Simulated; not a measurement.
## MgO: single-point calculation

The run: single-point calculation of MgO (Fm-3m, 2 atoms in the cell). Method and program: DFT, r2SCAN, plane waves, PAW, no spin polarisation.

The structure derives from a Materials Project entry.

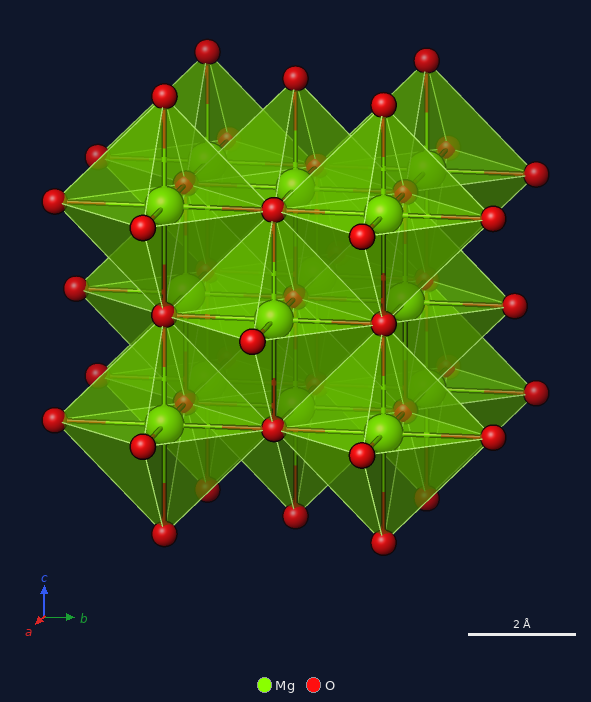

Fig. 1: The structure as given in the input (polyhedral view of the cell 4 times as large as that of the calculation, set on its symmetry axes, seen slightly off an axis; polyhedra are completed across the faces of the cell).

The input:
```yaml
crystal:
  lattice:
    - [0.0, 2.1022009534, 2.1022009534]
    - [2.1022009534, 0.0, 2.1022009534]
    - [2.1022009534, 2.1022009534, 0.0]
  atoms:
    - { symbol: Mg, position: [0.0, 0.0, 0.0] }
    - { symbol: O, position: [0.5, 0.5, 0.5] }
basis:
  ecutwfc: 500
  xc_grid: 2
kpoints:
  mp_grid: { grid: [10, 10, 10] }
hamiltonian:
  xc: r2scan
scf:
  occupations: { method: gaussian, width: 0.005 }
  mixing: { algorithm: broyden, beta: 0.1 }
output:
  forces: true
  eigenvalues: true
  stress: true
```

Hardware: 1 thread of Arm Neoverse N1, 24 GiB of memory available, shared host.

Launched with:
```bash
dft run input.yaml --threads 1 --pin off --max-ram 3072MiB --backend cpu --events-out ev --progress --plain --runs-dir out
```

What the program printed:
```
Engine: dft, aarch64-unknown-linux-gnu
Pseudopotentials: kind: paw
Pseudopotential: Mg, paw, valence charge 10, recommended cutoff 500 eV (meta_gga), Mg.paw
Pseudopotential: O, paw, valence charge 6, recommended cutoff 500 eV (meta_gga), O.paw
Functional definition: r2SCAN
  parameter k0 = 0.174
  parameter k1 = 0.065
  parameter a1 = 4.9479
  exchange = r2scan_x(k0 = k0, k1 = k1, a1 = a1)
  correlation = r2scan_c
Crystal: 2 atoms, lattice volume = 18.580 Å³
Basis set: ecut = 500 eV, 459 PW (Γ), exchange–correlation on 48×48×48 points (8 copies of the dense FFT grid, shifted against one another)
Bands: 12, of which v1, the nominal top of the filled ones, is band 8 counted from 1 (7 counted from 0)
Symmetry: 48 space group operations
Space group: Fm-3m (ITA 225), of the structure as read, at distance tolerance 2.6e-5 Å
k-points: 47 of 1000
Non-local potential: Mg, projectors of the file, l = 0: 3, l = 1: 2, l = 2: 1
Non-local potential: O, projectors of the file, l = 0: 2, l = 1: 2, l = 2: 1
PAW form: soft (Blöchl's): semilocal exchange-correlation on the pseudo side does not see the compensation charge
PAW frozen core: Mg, regenerated for the run's functional (the file was generated under x = pbe(κ = 0.804, μ = 0.2195149727645171), c = pbe(β = 0.06672455060314922))
PAW frozen core: O, regenerated for the run's functional (the file was generated under x = pbe(κ = 0.804, μ = 0.2195149727645171), c = pbe(β = 0.06672455060314922))
PAW one-centre angular grid: Mg, 302 points (default); XC on 224 Gauss nodes
PAW one-centre angular grid: O, 302 points (default); XC on 160 Gauss nodes
Initial density: superposition of atomic densities (neutral atoms: chi_scale 0, normalization atom), corrected by the library's trained network
Initial wavefunctions: pseudopotential atomic-orbital guess
Functional: x = r2scan, c = r2scan; τ floored in thin density (d = 2e-4 eV/Å³)
SCF iter   1: F=—  HF=-2498.250267 eV  |F-HF|=—  |Δ(HF+E_count)|=         —  Δρ=9.88e-3  dr2=1.06e-2  dr2_τ=7.17e-2  ethr=1.77e-3  ⟨swp⟩=5.9  Hψ=3381  notcnv=0
preconditioner: auto → none  [insulator: Δε(μ)=5.603 eV  Ē_g=20.068 eV  σ=0.005 eV  W_gap=1.00  n_scr=8 (ndim 8)  ℏωp=24.4 eV  f_vac=0.000  D(μ)=0.00/eV (n_scr^D=0)  ε∞_Penn≈2.5]
SCF iter   2: F=—  HF=-2498.338143 eV  |F-HF|=—  |Δ(HF+E_count)|=   8.79e-2  Δρ=9.30e-3  dr2=1.09e-2  dr2_τ=2.44e-4  ethr=6.60e-5  ⟨swp⟩=3.9  Hψ=1603  notcnv=0  κ⁻¹=1.0e0(r=1)
SCF iter   3: F=—  HF=-2498.337851 eV  |F-HF|=—  |Δ(HF+E_count)|=   2.93e-4  Δρ=8.94e-3  dr2=9.94e-3  dr2_τ=2.33e-4  ethr=6.60e-5  ⟨swp⟩=1.0  Hψ=564  notcnv=0  κ⁻¹=3.9e-4(r=2)
SCF iter   4: F=—  HF=-2498.335227 eV  |F-HF|=—  |Δ(HF+E_count)|=   2.62e-3  Δρ=4.26e-3  dr2=1.01e-3  dr2_τ=1.07e-4  ethr=6.21e-5  ⟨swp⟩=2.7  Hψ=1068  notcnv=0  κ⁻¹=8.3e-6(r=3)
SCF iter   5: F=—  HF=-2498.335121 eV  |F-HF|=—  |Δ(HF+E_count)|=   1.06e-4  Δρ=3.42e-3  dr2=6.59e-4  dr2_τ=6.83e-5  ethr=6.30e-6  ⟨swp⟩=2.0  Hψ=730  notcnv=0  κ⁻¹=8.0e-6(r=4)
SCF iter   6: F=—  HF=-2498.334995 eV  |F-HF|=—  |Δ(HF+E_count)|=   1.26e-4  Δρ=5.32e-4  dr2=2.16e-5  dr2_τ=1.28e-6  ethr=4.12e-6  ⟨swp⟩=2.0  Hψ=1128  notcnv=0  κ⁻¹=5.6e-6(r=5)
SCF iter   7: F=—  HF=-2498.334986 eV  |F-HF|=—  |Δ(HF+E_count)|=   8.82e-6  Δρ=3.89e-4  dr2=1.31e-5  dr2_τ=3.90e-7  ethr=1.35e-7  ⟨swp⟩=1.0  Hψ=564  notcnv=0  κ⁻¹=4.9e-6(r=6)
SCF iter   8: F=-2498.334973 eV  HF=-2498.334973 eV  |F-HF|=7.16e-8  |Δ(HF+E_count)|=   1.34e-5  Δρ=3.12e-5  dr2=3.16e-8  dr2_τ=2.54e-8  ethr=6.25e-10  ⟨swp⟩=3.4  Hψ=2651  notcnv=0
SCF 1 converged in 8 iterations: F = -2498.334973 eV  dr2 = 3.16e-8
  greatest PAW one-centre occupation: 1.000 electrons in one spin orbital (limit 2), on the Mg atom at site 0 (counted from 0), in its partial waves of l = 0
```

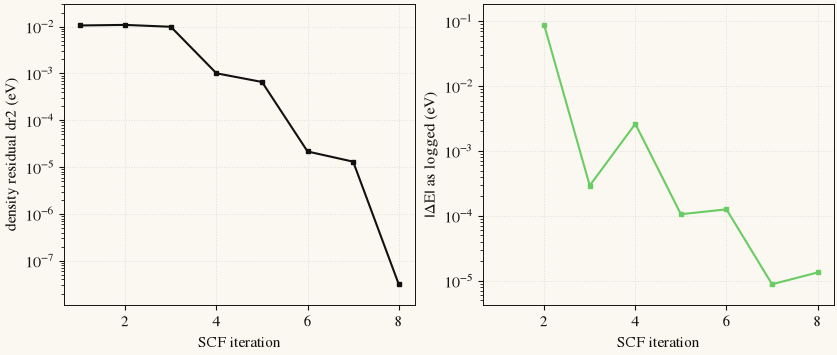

Fig. 2: Convergence of the self-consistent field: density residual dr2 and size of the energy change against the SCF iteration. The residual falls almost steadily, with no more than small rises.

```
SCF converged after 8 iterations
Stability not checked: this state was not tested for a lower state beside it, because the mixer in use, unlike msr1, does not test its closes by its own steps (another_mixer; see scf.mixing.algorithm and scf.lower_state_search)
Free energy (F): -2498.334973 eV
Harris-Foulkes:  -2498.334973 eV  (|F-HF|=7.16e-8)
Internal energy: -2498.334973 eV  (E = F + TS)
E sigma→0 (E₀):  -2498.334973 eV
Fermi energy:    10.627841 eV
--- Per-component energies (eV) ---
  E_band       = -311.240747
  E_kinetic    = 256.748608
  E_local      = -1601.560341  (includes V_loc(G=0)·N_el)
  E_nonlocal   = 142.537245
  E_hartree    = 554.991047
  E_xc         = -103.293788
  E_vxc        = -149.071941  (∫ρ·V_xc dr)
  E_paw        = -455.984809  (= ΣΔE_a)
  E_vpaw       = -79.514849  (= ΣTr[D̂ρ^β])
  E_aug_tail   = 0.001032  (compensation charges beyond the density's cutoff)
  E_vtau       = 9.637378  (kinetic-family band-sum trace: ∫τ·v_τ [+ j·A + Jᵃ·Aᵃ] dr)
  E_ewald      = -1291.715817
  E_core_change = -0.058149  (= ΣΔE_core)
  E_smearing   = -0.000000  (= −TS)
  E_closure    = 0.000000  (closes the sum)
  Σ components = -2498.334973   (vs F -2498.334973, Δ=0.00e0)
--- Forces (eV/Å), atoms counted from 1 ---
  atom   1  Mg    -0.00000000    -0.00000000    -0.00000000
  atom   2  O      0.00000000    -0.00000000     0.00000000
  max |Σ_I F_I| component: 1.76e-29 eV/Å
--- Stress (GPa, compression-positive) ---
        0.005220       0.000000       0.000000
       -0.000000       0.005220       0.000000
        0.000000      -0.000000       0.005220
  P = ⅓ Tr σ = 0.0052 GPa (0.052 kbar)
--- Band table (eV; the first three rows and the last of 47) ---
  k-point 0: bands = ["-67.1184", "-32.1968", "-32.1968", "-32.1968", "-10.4451", "7.7858", "7.7858", "7.7858", "13.4699", "24.6420", "24.6420", "24.6420"]
  k-point 1: bands = ["-67.1177", "-32.2053", "-32.1976", "-32.1976", "-10.3364", "7.1581", "7.7156", "7.7156", "14.0826", "23.4055", "24.8970", "24.8970"]
  k-point 2: bands = ["-67.1156", "-32.2273", "-32.1996", "-32.1996", "-10.0386", "5.8404", "7.5379", "7.5379", "15.2943", "21.9050", "25.4312", "25.4312"]
  k-point 46: bands = ["-67.1074", "-32.2540", "-32.2405", "-32.2276", "-8.8749", "4.4402", "5.2473", "6.0420", "19.8267", "20.9112", "21.1251", "24.9972"]
```

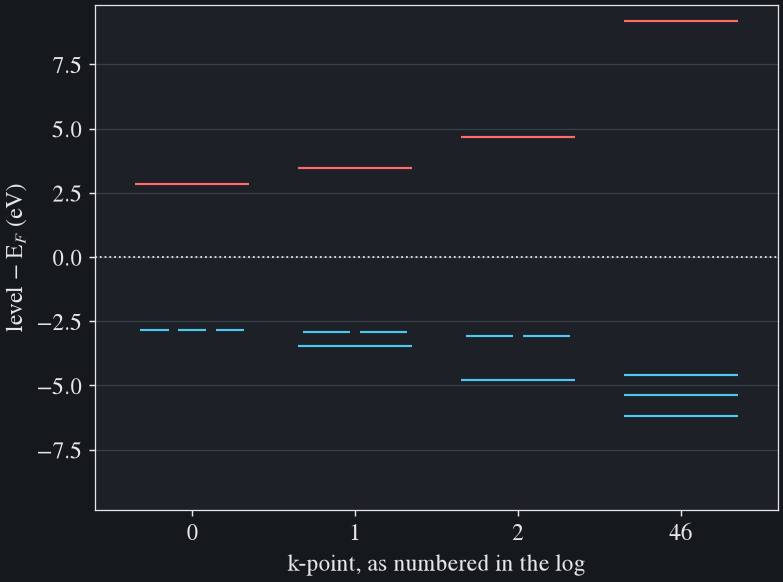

Fig. 3: Kohn–Sham levels near the Fermi level (dotted) at the few k-points that the log prints; levels within 0.02 eV of each other stand side by side. Among these points the highest filled and lowest empty levels are 5.68 eV apart, which is the gap on the mesh.

Key numbers:

| quantity | value |
| --- | --- |
| outcome | converged |
| space group (tolerance 0.01 Å) | Fm-3m (225) |
| electrons treated | 16 |
| free energy | −2498.3350 eV |
| Fermi energy | 10.628 eV |
| gap on the k-point mesh | 5.68 eV |
| pressure | 0.01 GPa |
| largest force (length of the vector) | under 0.001 eV/Å |
| wall time | 3.2 s |
| peak memory | 0.27 GiB |

Remarks:

Settings chosen away from the usual ones: basis.xc_grid set to 2; scf.mixing.algorithm set to broyden; scf.mixing.beta set to 0.1; scf.occupations.width set to 0.005 (from 0.02).
